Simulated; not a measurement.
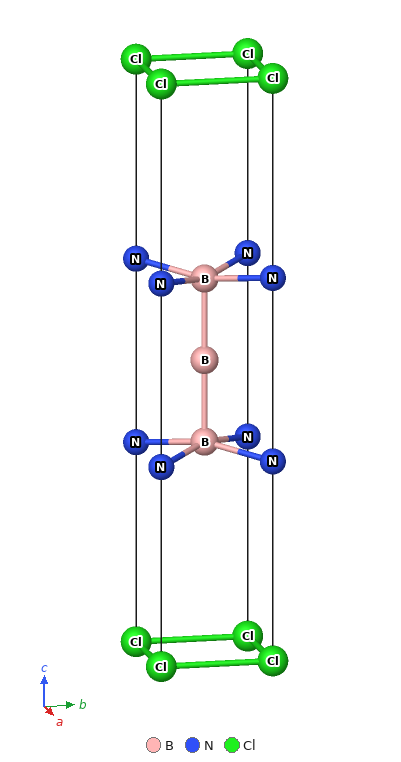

The figure gives a ball-and-stick picture of the atoms, viewed slightly off an axis. The frame is the conventional unit cell; atoms at its boundary are shown with their periodic copies. Cell: a = 2.39 Å, b = 2.39 Å, c = 12.52 Å, α = 90.00°, β = 90.00°, γ = 90.00°.

Its origin is a structure type filled with these elements by a generator (whether the compound takes this form wasn't checked). Earlier steps of the study, as a rule a relaxation of our own, may have changed the cell and positions, so they can lie some per cent off the listed ones. An electronic-structure calculation with the program was run on it.

Q: In words:

A: Composition: B$_{3}$N$_{2}$Cl. The symmetry is that of P4/mmm (No. 123), on a primitive tetragonal lattice. It has 6 atoms to the cell (3 B, 2 N, 1 Cl). Each N has four B in a distorted square planar arrangement at about 1.7 Å. About every Cl there are four Cl in a square planar arrangement at about 2.4 Å. B takes two kinds of site: 2h with four N and one B in a distorted square pyramidal arrangement (about 1.7 Å to N, 1.8 Å to B); 1d with two B in a linear arrangement at about 1.8 Å. The bonds build B3N2 and Cl layers parallel to (001).

Level of theory and settings: DFT PBE, scalar-relativistic, plane waves, PAW, an energy cutoff of 420 eV, k-point mesh 16×16×4, Gaussian smearing of 0.1 eV, no spin polarisation.

Q: Predict the gap.

A: A metal: bands cross the Fermi level.

Q: Give the Bader charge of each element.

A: B -0.08 to +1.64 e; N -1.59 e; Cl 0.00 e.

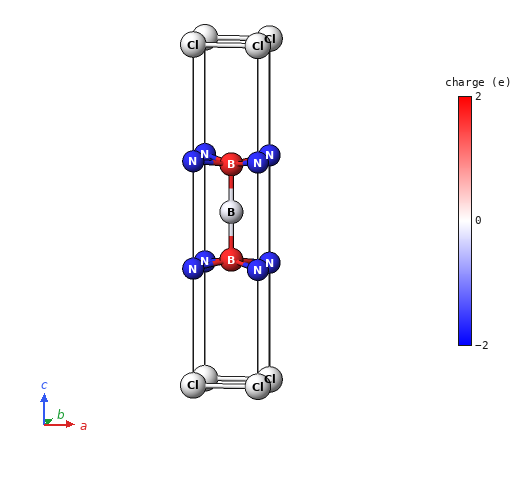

The atoms coloured by those charges. The run's cell of 6 atoms is drawn.

Q: Do the forces and the stress vanish for this geometry?

A: Yes. All forces vanish to within 0.01 eV/Å. The pressure is 0.0 GPa, close to zero.
